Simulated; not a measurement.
# Run report: KRb2ScF6, single-point calculation

- system: KRb2ScF6 (10 atoms in the cell)
- method: DFT PBEsol, scalar-relativistic, plane waves, PAW, no spin polarisation

The structure derives from an entry of the Crystallography Open Database. Figures and captions count atoms from 1; the log counts them from 0 in places.

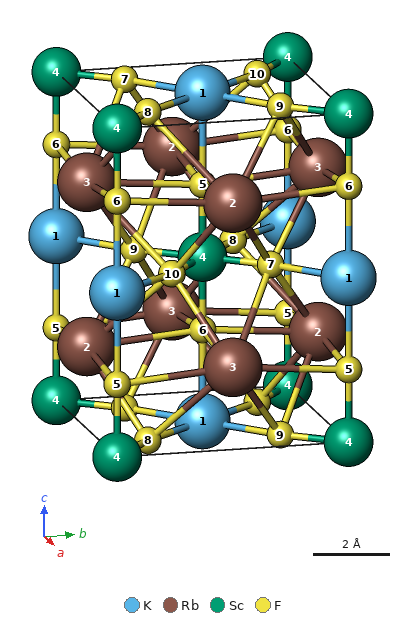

**Figure 1.** The structure as given in the input (ball-and-stick view of the cell 2 times as large as that of the calculation, set on its symmetry axes, seen slightly off an axis; atoms are numbered from 1 in the order of the input). An atom can appear more than once, as a periodic image.

## Key numbers

- outcome: converged
- space group (tolerance 0.01 Å): I4/m (87)
- electrons treated: 80
- free energy: −14880.2881 eV
- Fermi energy: 4.727 eV
- gap on the k-point mesh: 6.53 eV
- largest force (length of the vector): 0.427 eV/Å
- hardware: 2 threads of Arm Neoverse N1, 98 GiB of memory available, shared host
- wall time: 17 s (CPU time 33 s)
- peak memory: 0.59 GiB

## Input
```yaml
crystal:
  lattice:
    - [-3.183, 3.183, 4.508]
    - [3.183, -3.183, 4.508]
    - [3.183, 3.183, -4.508]
  atoms:
    - { symbol: K, position: [0.5, 0.5, 0.0] }
    - { symbol: Rb, position: [0.25, 0.75, 0.5] }
    - { symbol: Rb, position: [0.75, 0.25, 0.5] }
    - { symbol: Sc, position: [0.0, 0.0, 0.0] }
    - { symbol: F, position: [0.221, 0.221, 0.0] }
    - { symbol: F, position: [0.779, 0.779, 0.0] }
    - { symbol: F, position: [0.243, 0.196, 0.439] }
    - { symbol: F, position: [0.196, 0.757, 0.953] }
    - { symbol: F, position: [0.757, 0.804, 0.561] }
    - { symbol: F, position: [0.804, 0.243, 0.047] }
basis:
  ecutwfc: 420
  fft_grid_basis: typed
kpoints:
  mp_grid: { grid: [6, 6, 6] }
hamiltonian:
  xc: pbesol
  pseudopotentials: { kind: paw }
scf:
  occupations: { method: gaussian, width: 0.05 }
  n_extra_bands: 10
output:
  forces: true
  stress: false
  eigenvalues: true
  bader: false
  write_density: false
  volumetric_format: npy
  band_densities:
    - { e_range: [-3.86, -3.25] }
    - { e_range: [3.25, 3.86] }
    - { e_range: [-5.14, -3.23] }
    - { e_range: [-10.43, -10.14] }
    - { e_range: [-12.02, -11.93] }
    - { e_range: [-21.95, -21.85] }
  dos:
    e_range: [-30, 8]
    de: 0.02
    method: { smearing: { sigma: 0.03, scheme: gaussian } }
    projected: { site_lists: { F: [F], K: [K], Rb: [Rb], Sc: [Sc] } }
checkpoint:
  read: start.run
  write: ck
  compress: false
  write_wavefunctions: false
  write_every: 100000
```

Command:
```bash
dft run input.yaml --threads 2 --pin off --max-ram 4096MiB --backend cpu --events-out ev --progress --plain --runs-dir out
```

## What the program printed
```
scf.n_extra_bands = 10 over 40 filled bands (N_el = 80.0): the run solves 50 bands
Engine: dft, aarch64-unknown-linux-gnu
Pseudopotentials: kind: paw
Pseudopotential: K, paw, valence charge 9, recommended cutoff 420 eV (normal), K.paw
Pseudopotential: Rb, paw, valence charge 9, recommended cutoff 420 eV (normal), Rb.paw
Pseudopotential: Sc, paw, valence charge 11, recommended cutoff 420 eV (normal), Sc.paw
Pseudopotential: F, paw, valence charge 7, recommended cutoff 420 eV (normal), F.paw
Functional definition: PBEsol
  exchange = pbesol_x
  correlation = pbesol_c
Crystal: 10 atoms, lattice volume = 182.691 Å³
Basis set: ecut = 420 eV, 3527 PW (Γ), exchange–correlation on 90×90×90 points (8 copies of the dense FFT grid, shifted against one another)
Bands: 50, of which v1, the nominal top of the filled ones, is band 40 counted from 1 (39 counted from 0)
Symmetry: 8 space group operations
Space group: I4/m (ITA 87), of the structure as read, at distance tolerance 5.7e-5 Å
k-points: 36 of 216
Non-local potential: K, projectors of the file, l = 0: 3, l = 1: 2, l = 2: 2
Non-local potential: Rb, projectors of the file, l = 0: 3, l = 1: 2, l = 2: 2
Non-local potential: Sc, projectors of the file, l = 0: 3, l = 1: 2, l = 2: 3, l = 3: 1
Non-local potential: F, projectors of the file, l = 0: 2, l = 1: 2, l = 2: 1
PAW form: soft (Blöchl's): semilocal exchange-correlation on the pseudo side does not see the compensation charge
PAW frozen core: K, regenerated for the run's functional, and the local potential with it (the file was generated under x = pbe(κ = 0.804, μ = 0.2195149727645171), c = pbe(β = 0.06672455060314922))
PAW frozen core: Rb, regenerated for the run's functional, and the local potential with it (the file was generated under x = pbe(κ = 0.804, μ = 0.2195149727645171), c = pbe(β = 0.06672455060314922))
PAW frozen core: Sc, regenerated for the run's functional, and the local potential with it (the file was generated under x = pbe(κ = 0.804, μ = 0.2195149727645171), c = pbe(β = 0.06672455060314922))
PAW frozen core: F, regenerated for the run's functional, and the local potential with it (the file was generated under x = pbe(κ = 0.804, μ = 0.2195149727645171), c = pbe(β = 0.06672455060314922))
PAW one-centre angular grid: K, 110 points (default); XC on 64 Gauss nodes
PAW one-centre angular grid: Rb, 110 points (default); XC on 64 Gauss nodes
PAW one-centre angular grid: Sc, 590 points (default); XC on 64 Gauss nodes
PAW one-centre angular grid: F, 110 points (default); XC on 64 Gauss nodes
Initial density: read from a saved state, or passed on in memory by an earlier SCF of this step, an earlier step, the calling program or the single point that the run made first
Stability of the state it starts from, as read at its close in the unpolarized treatment: not read negative (Ritz values of 1 − χ₀K, real part plus size of imaginary part, from 0.95 to 1.4, by its mixing steps under the symmetry group of the SCF that read it)
Initial wavefunctions: pseudopotential atomic-orbital guess
Functional: x = pbesol(κ = 0.804, μ = 0.12345679012345678), c = pbesol(β = 0.046)
iter 1 solved again at ethr=1.82e-8 eV; its pass at ethr=3.10e-3 eV (dr2=1.46e-5 eV) is discarded
SCF iter   1: F=—  HF=-14880.288096 eV  |F-HF|=—  |Δ(HF+E_count)|=         —  Δρ=8.84e-6  dr2=8.55e-8  ethr=1.82e-8  ⟨swp⟩=4.3  Hψ=13758  notcnv=0
preconditioner: auto → Resta (q_TF=auto, 2.377 Å⁻¹)  ε∞=2.9  [insulator: Δε(μ)=6.526 eV  Ē_g=17.675 eV  σ=0.050 eV  W_gap=1.00  n_scr=50 (ndim 8)  ℏωp=24.3 eV  f_vac=0.115  D(μ)=0.00/eV (n_scr^D=0)  ε∞_Penn≈2.9]
SCF iter   2: F=-14880.288096 eV  HF=-14880.288096 eV  |F-HF|=7.75e-10  |Δ(HF+E_count)|=   2.21e-7  Δρ=2.52e-6  dr2=7.97e-9  ethr=1.07e-10  ⟨swp⟩=8.7  Hψ=7730  notcnv=0
SCF 1 converged in 2 iterations: F = -14880.288096 eV  dr2 = 7.97e-9
  greatest PAW one-centre occupation: 0.998 electrons in one spin orbital (limit 2), on the Sc atom at site 3 (counted from 0), in its partial waves of l = 0
SCF converged after 2 iterations
Free energy (F): -14880.288096 eV
Harris-Foulkes:  -14880.288096 eV  (|F-HF|=7.75e-10)
Internal energy: -14880.288096 eV  (E = F + TS)
E sigma→0 (E₀):  -14880.288096 eV
Fermi energy:    4.726821 eV
--- Per-component energies (eV) ---
  E_band       = -653.039137
  E_kinetic    = 2143.921186
  E_local      = -6755.205445  (includes V_loc(G=0)·N_el)
  E_nonlocal   = 883.755121
  E_hartree    = 2433.777387
  E_xc         = -972.159442
  E_vxc        = -1179.719657  (∫ρ·V_xc dr)
  E_paw        = -7992.359422  (= ΣΔE_a)
  E_vpaw       = -613.358186  (= ΣTr[D̂ρ^β])
  E_aug_tail   = 0.012168  (compensation charges beyond the density's cutoff)
  E_ewald      = -4622.768557
  E_core_change = 0.738908  (= ΣΔE_core)
  E_smearing   = -0.000000  (= −TS)
  E_closure    = 0.000000  (closes the sum)
  Σ components = -14880.288096   (vs F -14880.288096, Δ=0.00e0)
--- Forces (eV/Å), atoms counted from 1 ---
  atom   1  K     -0.00000000    -0.00000000     0.00000000
  atom   2  Rb     0.00000000     0.00000000     0.00000000
  atom   3  Rb    -0.00000000     0.00000000     0.00000000
  atom   4  Sc     0.00000000    -0.00000000     0.00000000
  atom   5  F      0.00000000    -0.00000000     0.33293225
  atom   6  F      0.00000000     0.00000000    -0.33293225
  atom   7  F      0.21713781     0.36719658     0.00000000
  atom   8  F     -0.36719658     0.21713781     0.00000000
  atom   9  F     -0.21713781    -0.36719658     0.00000000
  atom  10  F      0.36719658    -0.21713781     0.00000000
  max |Σ_I F_I| component: 1.11e-16 eV/Å
--- Band table (eV; the first three rows and the last of 36) ---
  k-point 0: bands = ["-43.4966", "-23.6057", "-22.6382", "-22.6382", "-22.6252", "-21.4375", "-21.4081", "-17.8148", "-17.6736", "-17.6641", "-17.1862", "-17.1803", "-17.1803", "-7.2482", "-7.2482", "-7.2477", "-5.6701", "-5.6701", "-5.6515", "-5.4927", "-5.4927", "-5.4910", "-0.3871", "-0.2337", "-0.2241", "0.0209", "0.0284", "0.0284", "0.5341", "0.5341", "0.5366", "0.9874", "1.0104", "1.0104", "1.2658", "1.2658", "1.2751", "1.4417", "1.4637", "1.4637", "7.9896", "8.9921", "8.9921", "9.0149", "10.3275", "10.4079", "11.2552", "11.2561", "11.2561", "11.6076"]
  k-point 1: bands = ["-43.4966", "-23.6062", "-22.6383", "-22.6374", "-22.6253", "-21.4336", "-21.4098", "-17.8261", "-17.6825", "-17.6647", "-17.1872", "-17.1814", "-17.1623", "-7.2564", "-7.2478", "-7.2474", "-5.6517", "-5.6338", "-5.6167", "-5.5114", "-5.4890", "-5.4874", "-0.3492", "-0.2272", "-0.0988", "-0.0462", "0.0413", "0.0464", "0.4432", "0.5214", "0.5233", "0.9695", "0.9744", "0.9911", "1.0852", "1.2503", "1.2599", "1.4102", "1.4163", "1.4628", "8.3636", "9.0031", "9.0425", "9.0612", "10.5268", "10.5934", "11.1279", "11.4347", "11.4407", "11.6867"]
  k-point 2: bands = ["-43.4966", "-23.6057", "-22.6391", "-22.6383", "-22.6255", "-21.4256", "-21.4132", "-17.8363", "-17.6816", "-17.6634", "-17.1891", "-17.1838", "-17.1614", "-7.2498", "-7.2468", "-7.2465", "-5.6150", "-5.5983", "-5.5484", "-5.5056", "-5.4817", "-5.4802", "-0.3468", "-0.2281", "-0.1998", "-0.1139", "0.0765", "0.0808", "0.4326", "0.4976", "0.4978", "0.9063", "0.9525", "0.9582", "0.9749", "1.2260", "1.2348", "1.3034", "1.3194", "1.4611", "9.0237", "9.1259", "9.1356", "9.2575", "10.6038", "10.9809", "11.0880", "11.1679", "11.6135", "11.8755"]
  k-point 35: bands = ["-43.4966", "-23.6047", "-22.6385", "-22.6385", "-22.6278", "-21.4211", "-21.4161", "-17.8378", "-17.6685", "-17.6635", "-17.1842", "-17.1838", "-17.1838", "-7.2471", "-7.2471", "-7.2343", "-5.5938", "-5.5938", "-5.5555", "-5.4845", "-5.4845", "-5.4402", "-0.3632", "-0.3050", "-0.2496", "-0.2196", "0.0949", "0.0949", "0.4329", "0.4865", "0.4865", "0.8960", "0.9805", "0.9805", "1.0887", "1.2206", "1.2206", "1.2281", "1.2281", "1.4570", "9.0455", "9.1591", "9.1591", "9.8765", "10.3453", "10.8715", "11.2030", "11.2614", "11.5576", "12.1527"]
--- Band densities, each state counted as filled ---
  window                                       electrons  max residual (eV)  cut levels
  e_range: [-3.86, -3.25]                      17.444444             2.3e-6           0
  e_range: [3.25, 3.86]                         0.138889             2.1e-4           0
  e_range: [-5.14, -3.23]                      36.000000             2.3e-6           0
  e_range: [-10.43, -10.14]                    12.000000             1.8e-6           0
  e_range: [-12.02, -11.93]                     6.000000             1.5e-6           0
  e_range: [-21.95, -21.85]                     6.000000             1.4e-6           0
```

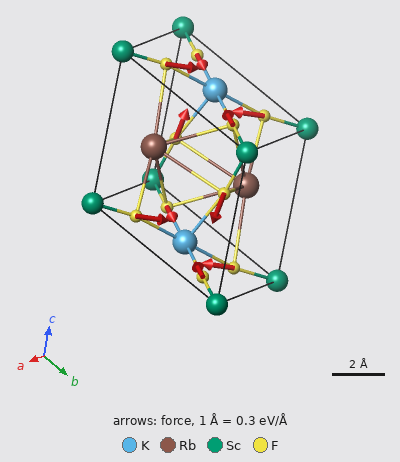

**Figure 2.** Forces on the atoms as red arrows (ball-and-stick view of the cell of the calculation, seen slightly off an axis). The largest act on F7, F8, F9, F10 (0.43 eV/Å); F5, F6 (0.33 eV/Å). Atoms are counted from 1 in the order of the input and aren't labelled in the picture. The geometry is not a stationary point of this energy.

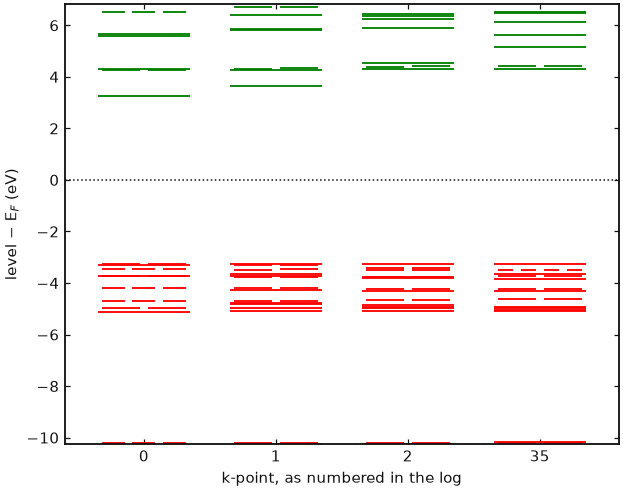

**Figure 3.** Kohn–Sham levels near the Fermi level (dotted) at the few k-points that the log prints; levels within 0.02 eV of each other stand side by side. Among these points the highest filled and lowest empty levels are 6.53 eV apart, which is the gap on the mesh.
